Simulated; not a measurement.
# Charge state 0 of Lu_Ga in GaN (F-43m), part 2 of 2

Aim: the structure, spin and electronic states of Lu_Ga in GaN (F-43m) with charge 0. The model is a cell of 54 host atoms with 1 Ga taken out and 1 Lu put in.

Plane-wave PAW DFT, r2SCAN; relaxation and single points of a defect supercell.

So far: Starting point; Relaxing the atoms, r2SCAN.

## Step 2: Relaxing the atoms, r2SCAN (continued)

Level of this step: plane-wave PAW DFT, r2SCAN; relaxation of all atoms of a defect supercell; PAW set soft_1.

Step by step:

| step | energy less that of the first step (eV) | largest force component (eV/Å) |
| --- | --- | --- |
| 1 | 0.0000 | 3.8334 |
| 2 | -2.2628 | 1.0003 |
| 3 | -2.7293 | 0.0200 |
| 4 | -2.7293 | 0.0200 |
| 5 | -2.7295 | 0.0014 |

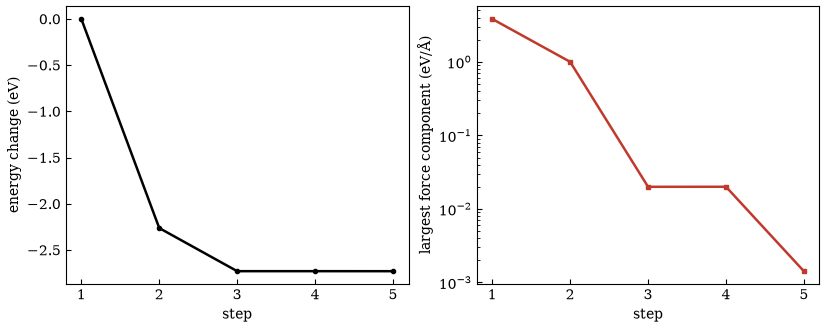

Energy and largest force along the relaxation.

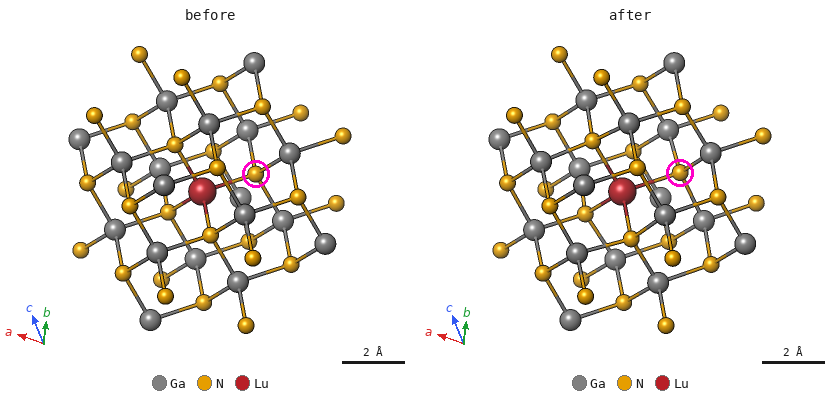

Before and after: the atoms that start within 5 Å of the centre. N18, which moves most, is ringed if it is among them.

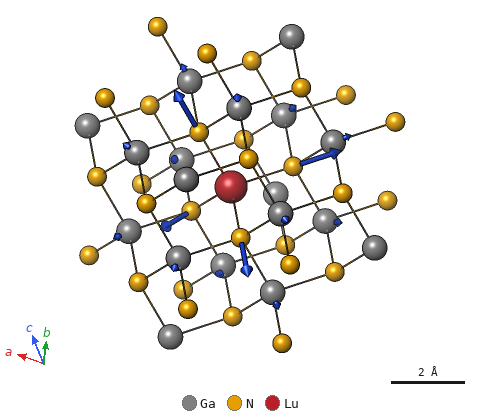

Displacements in the relaxation from the typed sites near the centre, exaggerated, the mean shift taken out; the longest in the cell stands for 0.17 Å.

The atoms that moved most (Å, from the sites as typed, ahead of the random displacement, the mean shift of all atoms taken out):

| atom | dx | dy | dz | length |
| --- | --- | --- | --- | --- |
| N18 | 0.095 | -0.095 | -0.095 | 0.165 |
| N30 | -0.095 | 0.095 | -0.095 | 0.165 |
| N34 | -0.095 | -0.095 | 0.095 | 0.165 |
| N36 | 0.095 | 0.095 | 0.095 | 0.165 |
| Ga29 | -0.023 | 0.007 | -0.023 | 0.033 |
| Ga5 | 0.023 | -0.023 | -0.007 | 0.033 |
| Ga17 | 0.007 | -0.023 | -0.023 | 0.033 |
| Ga21 | -0.007 | -0.023 | 0.023 | 0.033 |

The largest force component ends at 0.0014 eV/Å, within the tolerance of 0.02 eV/Å. The energy fell by 2.73 eV, counted from the randomly displaced start.

Neighbours of Lu35 at the end:

```csv
atom,distance (Å)
N34,2.113
N18,2.113
N30,2.113
N36,2.113
Ga17,3.213
Ga33,3.213
Ga13,3.213
Ga29,3.213
Ga23,3.213
Ga5,3.213
Ga25,3.213
Ga47,3.213
Ga21,3.213
Ga51,3.213
Ga31,3.213
Ga53,3.213
```

## Step 3: Single point

This run also reports how far each state near the gap is spread.

q0.point/input.yaml reads:

```yaml
crystal:
  checkpoint: "../q0.relax.run"
  host: checkpoint
basis:
  ecutwfc: 500
  xc_grid: 2
hamiltonian:
  xc: r2scan
  pseudopotentials: { kind: paw, paw: { folder: soft_1 } }
kpoints:
  mp_grid: { grid: [2, 2, 2], shift: [0.5, 0.5, 0.5] }
scf:
  occupations: { method: fixed }
  max_iter: 100
output:
  forces: true
  eigenvalues: true
  charged_corrections:
    epsilon: 6.0
    static_epsilon: 10.56
    defect_position: [0.333333, 0.666667, 0.666667]
  eigenstates: { localisation: true }
  populations: true
  band_densities: [{ bands: [v1, v1] }, { bands: [c1, c1] }]
  write_density: true
  write_potential: true
  volumetric_format: npy
checkpoint:
  read: "../q0.relax.run"
  write: "../q0.point.run"
  compress: false
  write_wavefunctions: false
  write_every: 100000
```

The run is started by

```
$ dft run input.yaml --threads 8 --pin off --max-ram 15073MiB --backend cpu --events-out ev --progress --plain --runs-dir out
```

Numbers of over 12 decimals in the logs are rounded to 6 here.

The log of the run:

```text
[...]
Warning: the atoms were moved onto the symmetric positions of the space group found under crystal.symmetry.tolerance 1.0e-5 (fractional; [...]
Warning: at least one further symmetry operation maps every atom of the structure, as the run holds it, onto an atom to within 2.44e-5 (fractional), and is not used: no operation is sought that the atoms, as the run holds them, miss by more than 2.00e-5, [...]
Warning: checkpoint.read: the run can stay near the saved state's solution: 49 site(s) moved relative to the saved geometry (max |Δs| = 5.066e-6 fractional); [...]
crystal.checkpoint: the structure is that of <dir>, a `relax` run, at its step 5: its result, under r2scan at a charge of 0 e; 54 atoms read, 0 with a starting moment; crystal.structure_sha256 for this input is
Lu: projections on atomic orbitals take those of the free atom [Kr 4d10] 4f14 5s2 5p6 5d1 6s2, of charge +0.00 (hamiltonian.pseudopotentials.projection_atoms); the dataset's partial waves leave at most 4.6e-5 of an orbital's norm unspanned inside its sphere
[...]
Crystal: 54 atoms, lattice volume = 614.353 Å³
Basis set: ecut = 500 eV, 15593 PW (Γ), exchange–correlation on 144×144×144 points (8 copies of the dense FFT grid, shifted against one another)
Bands: 303, of which v1, the nominal top of the filled ones, is band 249 counted from 1 (248 counted from 0)
Symmetry: 2 space group operations
[...]
k-points: 3 of 8 (time reversal used)
[...]
SCF iter   1: F=—  HF=-123717.276824 eV  |F-HF|=—  |Δ(HF+E_count)|=         —  Δρ=1.92e-6  dr2=2.43e-8  dr2_τ=4.30e-7  ethr=5.23e-8  ⟨swp⟩=5.3  Hψ=6515  notcnv=0  defer=156
eigensolver tolerance schedule: the retry pair's looser diagonalisation over-reported the residual by 10720.85 of it (diagonalisation noise at 0.22 of the residual, at the tolerance the schedule requests for it); [...]
[...]
SCF iter   2: F=—  HF=-123717.276740 eV  |F-HF|=—  |Δ(HF+E_count)|=   8.34e-5  Δρ=1.22e-6  dr2=1.13e-8  dr2_τ=1.05e-9  ethr=4.88e-12  ⟨swp⟩=16.3  Hψ=10360  notcnv=0
SCF iter   3: F=-123717.276740 eV  HF=-123717.276740 eV  |F-HF|=1.99e-9  |Δ(HF+E_count)|=   1.37e-9  Δρ=7.42e-7  dr2=4.62e-9  dr2_τ=1.09e-10  ethr=2.28e-12  ⟨swp⟩=7.0  Hψ=6253  notcnv=0
SCF 1 converged in 3 iterations: F = -123717.276740 eV  dr2 = 4.62e-9
[...]
SCF converged after 3 iterations
Free energy (F): -123717.276740 eV
[...]
Internal energy: -123717.276740 eV  (E = F + TS)
E sigma→0 (E₀):  -123717.276740 eV
Fermi energy:    9.697039 eV
[...]
--- Forces (eV/Å), atoms counted from 1 ---
  atom   1  Ga    -0.00004300    -0.00004629    -0.00004629
  atom   2  N      0.00005858     0.00006276     0.00006276
  [... 10 atoms left out ...]
  atom  13  Ga     0.00023116    -0.00039905    -0.00058537
  [... 4 atoms left out ...]
  atom  18  N     -0.00008759    -0.00019946    -0.00019946
  [... 6 atoms left out ...]
  atom  25  Ga    -0.00018789     0.00038309    -0.00037566
  [... 4 atoms left out ...]
  atom  30  N      0.00017311     0.00046270    -0.00009444
  atom  31  Ga     0.00047355     0.00044066     0.00079560
  [... 2 atoms left out ...]
  atom  34  N      0.00017311    -0.00009444     0.00046270
  atom  35  Lu    -0.00141922    -0.00072322    -0.00072322
  atom  36  N      0.00122408     0.00100883     0.00100883
  [... 10 atoms left out ...]
  atom  47  Ga    -0.00066870     0.00050563     0.00022159
  [... 5 atoms left out ...]
  atom  53  Ga     0.00046663     0.00018805     0.00018805
  [... 1 atom left out ...]
  max |Σ_I F_I| component: 1.79e-3 eV/Å
--- Band table (eV) ---
[...]
[... further k-points left out ...]
--- Löwdin populations: 54 sites ---
  site symbol       q [e]
     0     Ga     12.1651
     1      N      5.8054
  [... 10 atoms left out ...]
    12     Ga     12.1708
  [... 4 atoms left out ...]
    17      N      5.7910
  [... 6 atoms left out ...]
    24     Ga     12.1708
  [... 4 atoms left out ...]
    29      N      5.7910
    30     Ga     12.1706
  [... 2 atoms left out ...]
    33      N      5.7910
    34     Lu     24.1382
    35      N      5.7914
  [... 10 atoms left out ...]
    46     Ga     12.1708
  [... 5 atoms left out ...]
    52     Ga     12.1706
  [... 1 atom left out ...]
  spilling = 0.001645 (of n_electrons = 498.000000)
--- Band densities, each state counted as filled ---
  window                                       electrons  max residual (eV)  cut levels
  bands: [v1, v1]                               2.000000             1.7e-9           1
  bands: [c1, c1]                               2.000000             2.4e-4           0
```

It took 19 s on 8 threads of INTEL XEON PLATINUM 8581C at 2.10GHz (Emerald Rapids), shared host; peak memory 3.8 GiB; 2.3 min of CPU time.

From eigenstates.tsv, first k-point; energies on the run's zero. The participation number counts the atoms that a state is spread over, of 54; bands count from 0.

| spin | band | energy (eV) | occupation | participation | largest share on | share |
| --- | --- | --- | --- | --- | --- | --- |
| both | 243 | 9.126 | 2.00 | 24.8 | N18 | 0.10 |
| both | 244 | 9.206 | 2.00 | 9.0 | N36 | 0.29 |
| both | 245 | 9.352 | 2.00 | 21.7 | N30 | 0.11 |
| both | 246 | 9.352 | 2.00 | 21.7 | N18 | 0.14 |
| both | 247 | 9.697 | 2.00 | 35.2 | N2 | 0.04 |
| both | 248 | 9.697 | 2.00 | 35.2 | N24 | 0.04 |
| both | 249 | 12.682 | 0.00 | 52.8 | N10 | 0.02 |
| both | 250 | 14.232 | 0.00 | 44.5 | Lu35 | 0.06 |
| both | 251 | 14.387 | 0.00 | 46.0 | Lu35 | 0.06 |
| both | 252 | 14.387 | 0.00 | 46.0 | Lu35 | 0.06 |
| both | 253 | 14.501 | 0.00 | 50.5 | N10 | 0.03 |

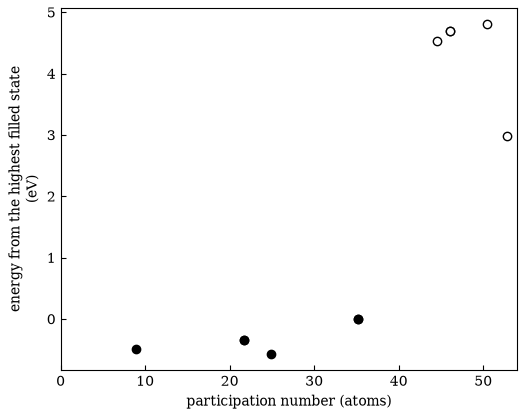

States next to the filling edge at the first k-point: energy against spread. Filled marks are occupied, open marks empty.

Under r2SCAN at the first k-point of a 2×2×2 shifted mesh, the highest filled state is spread over 35 of 54 atoms, and the lowest empty one, 2.99 eV above it, is spread over 53 of 54 atoms.

Valence electrons by atom (Löwdin), nearest atoms first, with the excess over far atoms of the same element, which can also hold differences between inequivalent host sites (the log counts sites from 0):

```csv
atom,distance from the centre (Å),electrons,excess
Lu35,0.00,24.138,-
N30,2.11,5.791,-0.017
N36,2.11,5.791,-0.016
N18,2.11,5.791,-0.017
N34,2.12,5.791,-0.017
Ga25,3.21,12.171,0.009
Ga31,3.21,12.171,0.008
Ga47,3.21,12.171,0.009
```

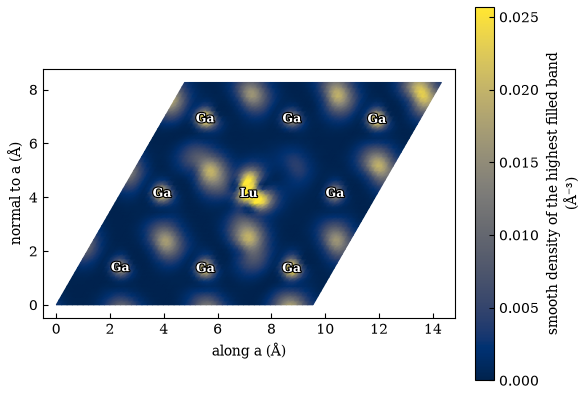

Smooth density of the highest filled band in the ac plane at fractional y = 0.667, through the centre, with atoms of Ga and Lu within 0.45 Å of it.

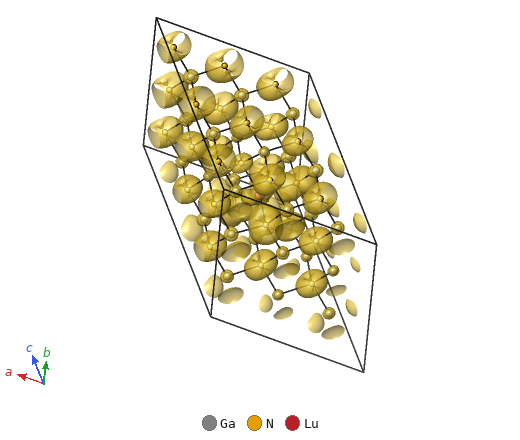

Surface of smooth density of the highest filled band = 0.0068 Å⁻³, which holds about 70 % of the integral of its size.

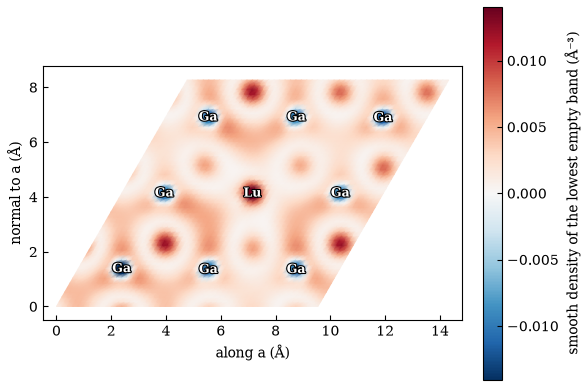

Smooth density of the lowest empty band in the ac plane at fractional y = 0.667, through the centre, with atoms of Ga and Lu within 0.45 Å of it.

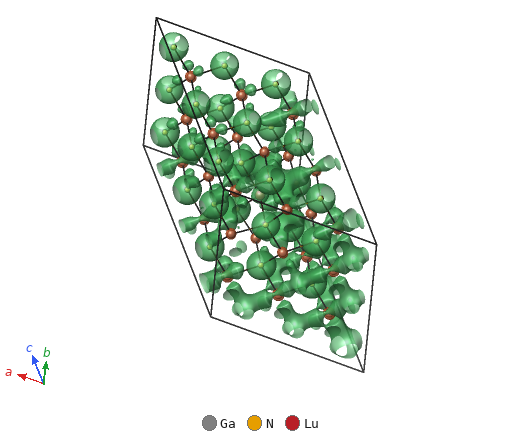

Surfaces of smooth density of the lowest empty band = ±0.0047 Å⁻³, which hold about 50 % of the integral of its size. The two colours are the two signs.

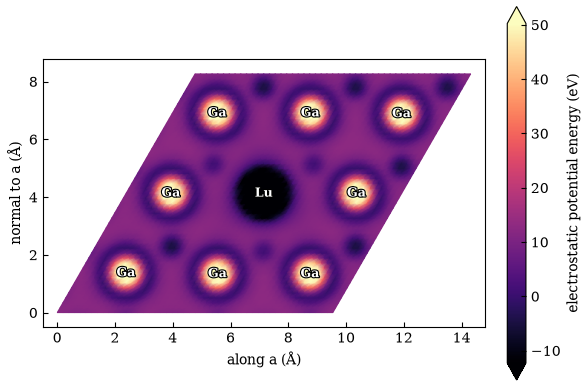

Electrostatic potential energy in the ac plane at fractional y = 0.667, through the centre, with atoms of Ga and Lu within 0.45 Å of it. With pseudopotentials it is smooth inside the atoms' cores, unlike the true potential.

From the caveats of place-levels on the r2SCAN run of this state at a 2×2×2 shifted mesh, each cut to its opening words:

- charge 0: its alignment with the host at atomic sites is doubtful: the mean over the far sites moves by +0.0933 eV from their farther parts to their nearer, more than [...]

## Step 4: Outcome

* charge: 0
* total moment: none, the run has no spin polarisation
* energy gained in the first finished relaxation of this state as set up: 2.73 eV, from the randomly displaced start
* largest displacement from the ideal sites: 0.17 Å
* neighbours of Lu35: N 2.11, N 2.11, N 2.11, N 2.11, Ga 3.21, Ga 3.21, Ga 3.21, Ga 3.21, Ga 3.21, Ga 3.21, Ga 3.21, Ga 3.21, Ga 3.21, Ga 3.21 Å
* move of Lu35 off its site: 0.00 Å
* highest filled state at the first k-point: spread over 35 of 54 atoms
* lowest empty state at the first k-point: 2.99 eV above it, spread over 53 of 54 atoms

At charge 0 the cell relaxes by 2.73 eV from its start (a figure that depends in part on that start) in its first finished relaxation; after the last one (r2SCAN) atoms stand up to 0.17 Å from the ideal sites; at the first k-point the highest filled state is spread over 35 of 54 atoms and the lowest empty one lies 2.99 eV above it. place-levels (r2SCAN) holds charge 0 at 0 μB, and puts (+1/0) at -0.01 eV (with band filling) and (0/−1) at 2.20 eV (with band filling) above the valence top, with a gap of 2.17 eV. The energy fell by 2.730 eV from the randomly displaced start; against the sites as typed, N18 ends farthest off, by 0.17 Å, once the mean shift is taken out. Keep in mind: r2SCAN makes the gap too small and tends to spread out bound carriers; spin–orbit coupling, which can matter with heavy atoms, is left out.

[Logs are printed without paths, hosts, clocks, repeated set-up lines and the standing remarks that a program may print on its own settings, such as how far it seeks lower states.]

[Hosts, paths, dates, database ids (printed as entryN), source tags and the programs' standing remarks are cut or masked in the printed files.]

[A defect's name tells the site on which it was built; relaxed atoms can leave that site.]

[For some hosts the program warned that the k-mesh of the response run may be too coarse for force constants and the static dielectric constant; such warnings are not shown here.]
